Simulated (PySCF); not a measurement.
# 4-methyl-1-pentene: electronic excitations at several levels of theory

How much do the electronic excitations of 4-methyl-1-pentene (`C=CCC(C)C`) depend on the level of theory, and what does each level cost?

The runs use PySCF 2.14.0, with density-fitted response routines of our own; the level of theory stands in each step. All values are computed, except where a source is named. Atoms count from 0, in the outputs and in this text.

**What was measured.**

From Muller, Mokrushina, Arlt, J. Chem. Eng. Data 57 (2012) 1231, supporting information: dipole moment (phase not stated) 0.266 D.

The results are compared with them further down.

### 1 The molecule as given

18 atoms, charge 0, multiplicity 1; geometry from: MMFF94s.

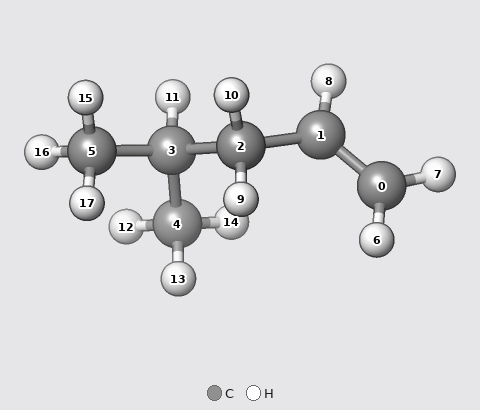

The starting geometry (carbon grey, hydrogen white), atoms numbered.

### 2 Relaxing the molecule at PBE0-D3(BJ)/def2-SVP

The job: settings as JSON, then the geometry in Å.

```
{"job": {"xc": "PBE0", "basis": "def2-SVP", "d3": "d3bj", "grid": 1, "kind": "geom"}, "charge": 0, "multiplicity": 1}
C     -2.756689    -0.210423     0.128771
C     -1.699667     0.591559     0.308503
C     -0.472827     0.577515    -0.560329
C      0.816620     0.259319     0.219871
C      0.804670    -1.157409     0.800024
C      2.033683     0.434388    -0.691424
H     -2.788560    -0.942384    -0.672231
H     -3.617762    -0.149924     0.787257
H     -1.716859     1.312816     1.123179
H     -0.592347    -0.136552    -1.385323
H     -0.382851     1.570035    -1.019814
H      0.915049     0.968649     1.052057
H      1.745738    -1.371494     1.318156
H      0.675216    -1.907499     0.012350
H     -0.003813    -1.284213     1.526842
H      2.082521     1.455831    -1.083355
H      2.961860     0.244084    -0.142133
H      1.996017    -0.254298    -1.542394
```

The log of the run:

```text
step   0  E = -235.39367397  max force = 0.014732
step   1  E = -235.39467226  max force = 0.002322
step   2  E = -235.39467897  max force = 0.002108
step   3  E = -235.39472394  max force = 0.000921
step   4  E = -235.39473261  max force = 0.000107
optimisation converged
```

Wall time 70 s (1 thread, shared host).

The steps of the relaxation:

```csv
step,energy from step 0 (eV),largest force component (eV/Å)
0,0.0000,0.7576
1,-0.0272,0.1194
2,-0.0273,0.1084
3,-0.0286,0.0474
4,-0.0288,0.0055
```

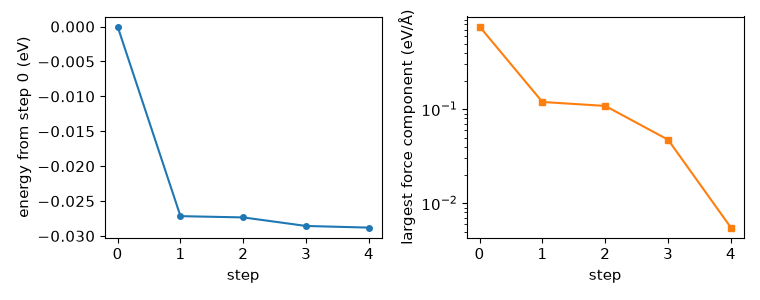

Energy and largest force along the relaxation.

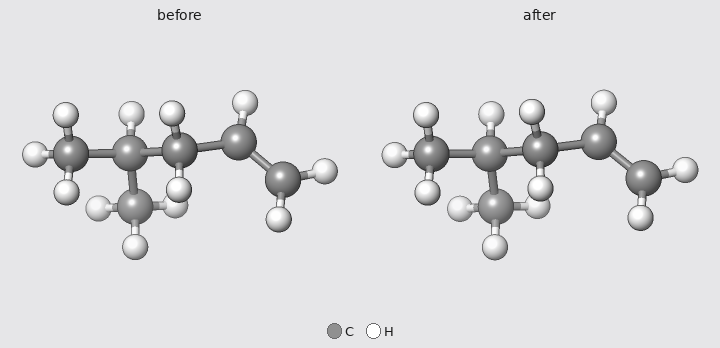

The geometry before (left) and after (right).

Close pairs (by a distance rule), those that changed most:

```csv
bond,before (Å),after (Å),change (Å)
C1–H8,1.088,1.099,+0.010
C0–H6,1.086,1.095,+0.010
C3–H11,1.098,1.107,+0.009
C1–C2,1.503,1.495,-0.008
C2–H10,1.097,1.105,+0.008
C4–H13,1.095,1.103,+0.008
C0–H7,1.086,1.093,+0.008
C5–H17,1.095,1.103,+0.008
```

The final coordinates are the input of the step that follows.

```csv
at the end point,value
point group (found at 0.08 Å tolerance),C1
"rotational constants (GHz, main isotopes)","6.815, 1.978, 1.701"
dipole moment (D),0.36
```

### 3 Excited states and response: HF/def2-SVPD

The job: settings as JSON, then the geometry in Å.

```
{"job": {"kind": "uv", "xc": "HF", "basis": "def2-SVPD", "ip": true}, "charge": 0, "multiplicity": 1}
C     -2.752789    -0.198994     0.183312
C     -1.684487     0.584900     0.335931
C     -0.473298     0.588604    -0.540392
C      0.830243     0.246867     0.196427
C      0.793645    -1.160450     0.779112
C      2.031568     0.434082    -0.722093
H     -2.814136    -0.922499    -0.636522
H     -3.605494    -0.146680     0.865503
H     -1.667036     1.293280     1.175579
H     -0.615005    -0.115706    -1.379319
H     -0.362452     1.592244    -0.990191
H      0.930633     0.960610     1.036221
H      1.721065    -1.389222     1.326778
H      0.685739    -1.910736    -0.022494
H     -0.052876    -1.291413     1.469455
H      2.080006     1.459036    -1.122101
H      2.975930     0.233651    -0.192734
H      1.979253    -0.256676    -1.580314
```

Method: TDDFT HF/def2-SVPD, vertical, gas phase, core orbitals frozen in the response.

The log of the run:

```text
final grid: 131712 points
cycle   1  E = -233.9492249630  dE =  9.206e-01  |g| = 4.142e-01  |ddm| = 5.359e+00
cycle   2  E = -234.0115949213  dE = -6.237e-02  |g| = 1.220e-01  |ddm| = 8.942e-01
cycle   3  E = -234.0164728942  dE = -4.878e-03  |g| = 5.373e-02  |ddm| = 4.567e-01
cycle   4  E = -234.0173209144  dE = -8.480e-04  |g| = 7.095e-03  |ddm| = 1.132e-01
cycle   5  E = -234.0173387456  dE = -1.783e-05  |g| = 2.148e-03  |ddm| = 2.900e-02
cycle   6  E = -234.0173406911  dE = -1.945e-06  |g| = 5.563e-04  |ddm| = 9.271e-03
cycle   7  E = -234.0173408435  dE = -1.524e-07  |g| = 1.618e-04  |ddm| = 2.913e-03
cycle   8  E = -234.0173408586  dE = -1.508e-08  |g| = 3.997e-05  |ddm| = 9.314e-04
cycle   9  E = -234.0173408595  dE = -9.522e-10  |g| = 9.821e-06  |ddm| = 2.603e-04
converged SCF energy = -234.0173408595

Static polarisability (au): isotropic 72.754, principal 63.800 65.731 88.732

Singlet excitations
state   eV       nm        f      main configurations
  1   7.4562    166.3   0.50400   H->L+5 0.51, H->L+4 0.25, H->L+3 0.10
  2   7.7298    160.4   0.05179   H->L 0.36, H->L+1 0.26, H->L+2 0.23
  3   8.2702    149.9   0.00244   H->L+2 0.47, H->L+1 0.28, H->L+6 0.10
  4   8.9512    138.5   0.01187   H->L+5 0.24, H->L+4 0.21, H->L+1 0.17
  5   9.2380    134.2   0.00179   H-4->L+5 0.23, H-2->L+5 0.22, H-2->L+4 0.11
  6   9.4781    130.8   0.00195   H->L+3 0.50, H->L 0.18
  7   9.8134    126.3   0.01920   H->L+10 0.21, H->L+4 0.13, H->L 0.10
  8   9.9511    124.6   0.00197   H-8->L+5 0.14, H-5->L+5 0.10
  9  10.0479    123.4   0.01932   H->L+7 0.27, H->L+6 0.22, H->L+12 0.17
 10  10.2262    121.2   0.02137   H->L+6 0.20, H->L+11 0.17, H->L+2 0.16

Triplet excitations (Tamm-Dancoff, eV): 3.6970 7.4653 8.1101 8.5995
Vertical ionisation energy (delta-SCF) = 8.2241 eV
```

Run time: 26 s. Hardware: 1 thread, shared host.

Frontier orbitals and where they lie:

```csv
orbital,eV,atoms
HOMO−3,-12.94,"C4 22 %, C3 22 %, C2 15 %"
HOMO−2,-12.62,"C5 20 %, C3 18 %, C2 12 %"
HOMO−1,-12.50,"C3 27 %, H11 16 %, C2 13 %"
HOMO,-9.76,"C0 38 %, C1 35 %, C2 7 %"
LUMO,2.84,"C5 17 %, C4 11 %, C0 10 %"
LUMO+1,3.22,"C0 30 %, H6 13 %, C5 12 %"
LUMO+2,3.36,"H8 24 %, H11 16 %, C1 14 %"
```

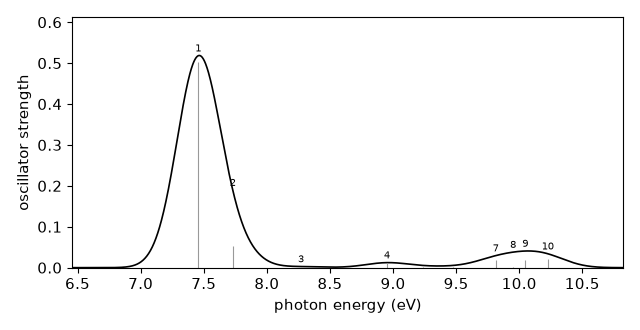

Absorption spectrum from the 10 singlet states computed; above the last one it falls off for lack of states. Lines are broadened to a width of 0.40 eV (Gaussian).

Ground-state properties from the same run:

```csv
property,computed,measured
dipole moment (D),0.38,0.27
polarisability (Å³),10.78,–
HOMO–LUMO gap (eV),12.61,–
−ε(HOMO) (eV),9.76,–
```

Measured: unstated (gas or solution; conformer average); Muller, Mokrushina, Arlt, J. Chem. Eng. Data 57 (2012) 1231, supporting information.

### 4 Excited states and response: LDA/def2-SVPD

The job, as its differences from that of step 3:

```diff
@@ -1,2 +1,2 @@
-{"job": {"kind": "uv", "xc": "HF", "basis": "def2-SVPD", "ip": true}, "charge": 0, "multiplicity": 1}
+{"job": {"kind": "uv", "xc": "LDA", "basis": "def2-SVPD", "ip": true}, "charge": 0, "multiplicity": 1}
 C     -2.752789    -0.198994     0.183312
```

With the program's defaults for keys left out, this is: TDDFT LDA/def2-SVPD, vertical, gas phase, core orbitals frozen in the response.

The log of the run:

```text
coarse grid: 13960 points
cycle   1  E = -233.2536649153  dE =  1.394e-01  |g| = 6.531e-01  |ddm| = 7.129e+00
cycle   2  E = -233.0585845698  dE =  1.951e-01  |g| = 1.061e+00  |ddm| = 2.590e+00
cycle   3  E = -233.3755304681  dE = -3.169e-01  |g| = 1.042e-01  |ddm| = 1.704e+00
cycle   4  E = -233.3771331982  dE = -1.603e-03  |g| = 7.036e-02  |ddm| = 3.050e-01
cycle   5  E = -233.3783301364  dE = -1.197e-03  |g| = 2.432e-02  |ddm| = 1.118e-01
cycle   6  E = -233.3784816285  dE = -1.515e-04  |g| = 6.083e-03  |ddm| = 4.513e-02
cycle   7  E = -233.3784908931  dE = -9.265e-06  |g| = 9.413e-04  |ddm| = 1.290e-02
final grid: 131712 points
cycle   8  E = -233.4483890716  dE = -7.606e-05  |g| = 4.115e-03  |ddm| = 2.971e-01
cycle   9  E = -233.4483828859  dE =  6.186e-06  |g| = 6.269e-03  |ddm| = 1.748e-02
cycle  10  E = -233.4483936388  dE = -1.075e-05  |g| = 5.277e-04  |ddm| = 1.007e-02
cycle  11  E = -233.4483936680  dE = -2.919e-08  |g| = 4.223e-04  |ddm| = 1.637e-03
cycle  12  E = -233.4483937146  dE = -4.665e-08  |g| = 1.029e-04  |ddm| = 6.911e-04
cycle  13  E = -233.4483937172  dE = -2.558e-09  |g| = 3.483e-05  |ddm| = 2.121e-04
cycle  14  E = -233.4483937175  dE = -3.072e-10  |g| = 4.217e-06  |ddm| = 5.921e-05
converged SCF energy = -233.4483937175

Static polarisability (au): isotropic 79.923, principal 70.225 72.282 97.262

Singlet excitations
state   eV       nm        f      main configurations
  1   6.4779    191.4   0.02492   H->L+1 0.93
  2   6.6884    185.4   0.04122   H-1->L 0.79, H->L 0.13
  3   6.8279    181.6   0.17249   H->L 0.46, H-3->L 0.23, H-1->L 0.20
  4   6.9698    177.9   0.00398   H->L+2 0.95
  5   7.0025    177.1   0.00769   H-2->L 0.94
  6   7.1402    173.6   0.03402   H->L+3 0.99
  7   7.3839    167.9   0.00613   H->L+4 0.85, H-3->L 0.13
  8   7.5257    164.7   0.02286   H-4->L 0.67, H-3->L 0.17
  9   7.6517    162.0   0.03838   H-5->L 0.35, H-4->L 0.24, H-3->L 0.22
 10   7.7926    159.1   0.00687   H-1->L+1 0.95

Triplet excitations (Tamm-Dancoff, eV): 4.7039 6.4341 6.6632 6.7640
Vertical ionisation energy (delta-SCF) = 9.4584 eV
```

Run time: 93 s. Hardware: 1 thread, shared host.

Key values: HOMO -6.41 eV, LUMO -0.98 eV; lowest singlet 6.48 eV.

### 5 Excited states and response: PBE/def2-SVPD

The job, as its differences from that of step 4:

```diff
@@ -1,2 +1,2 @@
-{"job": {"kind": "uv", "xc": "LDA", "basis": "def2-SVPD", "ip": true}, "charge": 0, "multiplicity": 1}
+{"job": {"kind": "uv", "xc": "PBE", "basis": "def2-SVPD", "ip": true}, "charge": 0, "multiplicity": 1}
 C     -2.752789    -0.198994     0.183312
```

With the program's defaults for keys left out, this is: TDDFT PBE/def2-SVPD, vertical, gas phase, core orbitals frozen in the response.

The log of the run:

```text
coarse grid: 13960 points
cycle   1  E = -235.1866942406  dE =  1.374e-01  |g| = 6.077e-01  |ddm| = 7.002e+00
cycle   2  E = -235.0322594757  dE =  1.544e-01  |g| = 9.581e-01  |ddm| = 2.518e+00
cycle   3  E = -235.2945310823  dE = -2.623e-01  |g| = 9.117e-02  |ddm| = 1.579e+00
cycle   4  E = -235.2957540060  dE = -1.223e-03  |g| = 6.101e-02  |ddm| = 2.691e-01
cycle   5  E = -235.2966512836  dE = -8.973e-04  |g| = 2.125e-02  |ddm| = 9.950e-02
cycle   6  E = -235.2967673265  dE = -1.160e-04  |g| = 5.629e-03  |ddm| = 3.933e-02
cycle   7  E = -235.2967752494  dE = -7.923e-06  |g| = 8.620e-04  |ddm| = 1.126e-02
final grid: 131712 points
cycle   8  E = -235.3477948858  dE = -5.464e-05  |g| = 1.385e-02  |ddm| = 2.865e-01
cycle   9  E = -235.3477162916  dE =  7.859e-05  |g| = 2.172e-02  |ddm| = 5.644e-02
cycle  10  E = -235.3478458703  dE = -1.296e-04  |g| = 2.749e-03  |ddm| = 3.481e-02
cycle  11  E = -235.3478478833  dE = -2.013e-06  |g| = 6.562e-04  |ddm| = 4.867e-03
cycle  12  E = -235.3478479911  dE = -1.078e-07  |g| = 1.895e-04  |ddm| = 1.381e-03
cycle  13  E = -235.3478480004  dE = -9.263e-09  |g| = 3.455e-05  |ddm| = 3.723e-04
cycle  14  E = -235.3478480006  dE = -2.821e-10  |g| = 1.018e-05  |ddm| = 9.897e-05
converged SCF energy = -235.3478480006

Static polarisability (au): isotropic 78.589, principal 68.961 70.985 95.822

Singlet excitations
state   eV       nm        f      main configurations
  1   6.4061    193.5   0.01441   H->L+1 0.96
  2   6.8372    181.3   0.16260   H->L 0.44, H-1->L 0.21, H->L+2 0.13
  3   6.8817    180.2   0.02013   H->L+2 0.87
  4   6.9681    177.9   0.05265   H-1->L 0.72, H->L 0.12
  5   7.0283    176.4   0.04299   H->L+3 0.92
  6   7.1505    173.4   0.00500   H-2->L 0.98
  7   7.3014    169.8   0.00827   H->L+4 0.89, H-3->L 0.08
  8   7.6900    161.2   0.04543   H-4->L 0.37, H-3->L 0.33, H->L+5 0.14
  9   7.7213    160.6   0.00368   H->L+5 0.74, H-4->L 0.24
 10   7.8003    158.9   0.03186   H-4->L 0.34, H-3->L 0.23, H-5->L 0.16

Triplet excitations (Tamm-Dancoff, eV): 4.4557 6.3505 6.8027 6.8642
Vertical ionisation energy (delta-SCF) = 9.2663 eV
```

It took 2.2 min on 1 thread, shared host.

In short: HOMO -6.24 eV, LUMO -0.74 eV; lowest singlet 6.41 eV.

[end of part 1 of 2]
